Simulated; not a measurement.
# The band structure of CuI

CuI (space group P3̄m1, No. 164), a = 4.007 Å and c = 7.015 Å. These bands were taken from an LDA calculation by the program (a plane-wave cutoff of 420 eV and 9 × 9 × 4 k-points). Dots are the computed points. Zero is the top of the valence band.

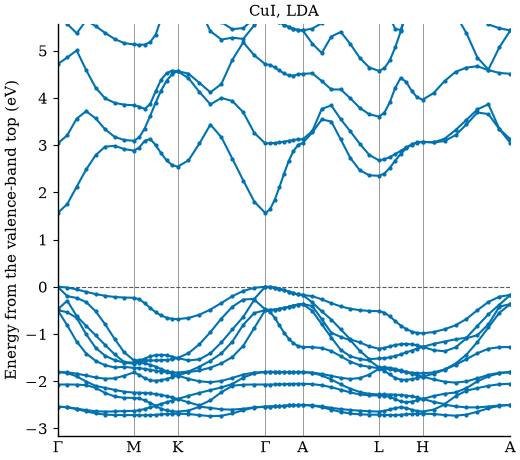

Both band edges lie at Γ on this path. The smallest gap on the path, 1.56 eV, is a vertical one to within 0.01 eV. The uppermost set of filled bands, ten in number, spans 2.7 eV on these lines. Gaps from LDA tend to fall short of measured ones, often by a third or more. No spin–orbit coupling is included, which for I changes the bands noticeably.

| point | highest filled (eV) | lowest empty (eV) | difference (eV) |
| --- | --- | --- | --- |
| Γ | 0.00 | 1.56 | 1.56 |
| M | −0.23 | 2.88 | 3.12 |
| K | −0.69 | 2.54 | 3.23 |
| A | −0.17 | 3.05 | 3.22 |
| L | −0.52 | 2.35 | 2.87 |
| H | −0.98 | 3.07 | 4.05 |

Run times and hardware (LDA, CuI, 4 atoms, k-mesh 9×9×4, cutoff 420 eV), all on 2 threads of Intel Xeon Platinum 8488C (Sapphire Rapids), shared host:

| run | dense mesh | wall time |
| --- | --- | --- |
| cell relaxation | – | 10 s |
| SCF, dense-mesh levels and bands, from a saved state | 18×18×8 | 17 s |
